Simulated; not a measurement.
# Which transitions make the dielectric constant of PbSe?

Clausthalite (PbSe), space group Fm3̄m (No. 225), with a = 6.121 Å. The response was computed with r²SCAN, for independent particles, on a mesh of 8 × 8 × 8 k-points, with Gaussian lines of 0.17 eV full width.

By the Kramers–Kronig relation, ε₂ at all energies fixes ε₁ at zero, which with the ions held still is ε∞.

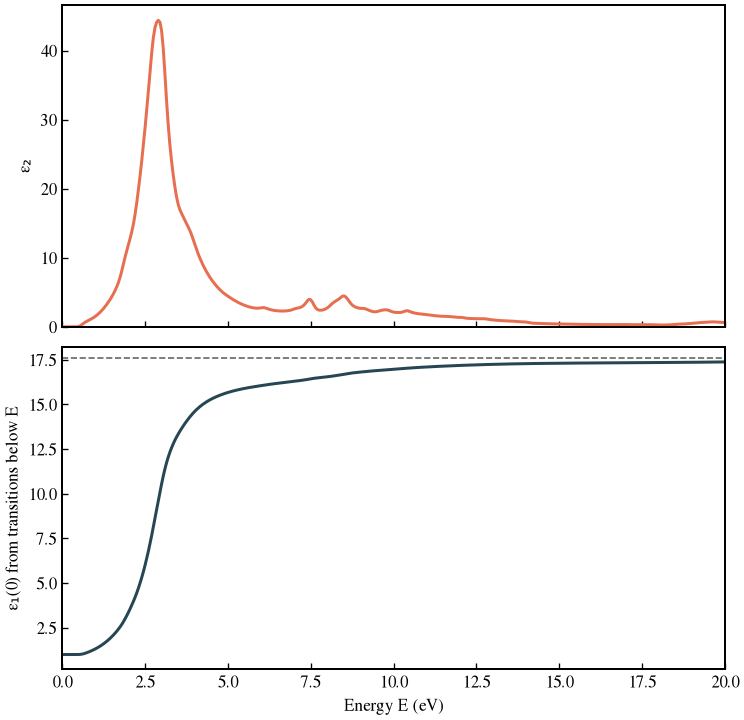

The lower curve adds up the transitions by ε₁(0) = 1 + (2/π) ∫ ε₂(E)/E dE, from zero to the energy on the axis. The dashed line marks where the run's own curve of ε₁ starts, 17.63. Half of what exceeds 1 is reached at 2.9 eV; transitions above 8 eV add 1.08. The integral ends at 17.38, so a small part comes from transitions beyond the plot. Weighted with E instead of 1/E, the same integral counts electrons: up to 20 eV it comes to 10.8 electrons for each PbSe.

Without local fields ε∞ as a rule comes out larger than with them. Two errors of the gap work against each other: r²SCAN as a rule makes it too small, and leaving out spin–orbit coupling, which is sizeable for Pb, as a rule makes it too large.

The run (SCF and optical response, r2SCAN, PbSe, 2 atoms, k-mesh 6×6×6, cutoff 500 eV, dense mesh 8×8×8) took 30 s on 4 threads of Intel Xeon Platinum 8259CL at 2.50GHz (Skylake/Cascade Lake), shared host.
